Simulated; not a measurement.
# SnSe₂: zone-centre modes as displacements

SnSe₂, trigonal, space group P3̄m1 (No. 164), with a = 3.840 Å and c = 6.008 Å. Drawn are two of the zone-centre modes. The arrows give direction and relative size of each atom's displacement. Modes computed with PBE+D3(BJ) by linear response (a plane-wave cutoff of 420 eV and 12 × 12 × 6 k-points), at the computed lattice constants.

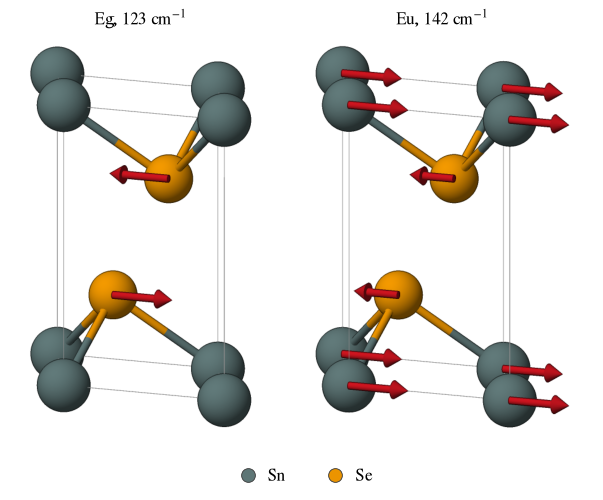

The Eg mode at 123 cm⁻¹ is twofold, so the motion can also point elsewhere; in it only Se atoms move. The Eu mode at 142 cm⁻¹ is twofold, so the motion can also point elsewhere; in it Sn has 57 % of the kinetic energy.

Measured cost: 17 s on 8 threads of Intel Xeon 6975P-C (Granite Rapids), shared host (DFPT phonons, PBE+D3(BJ), SnSe2, 3 atoms, k-mesh 12×12×6, cutoff 420 eV).
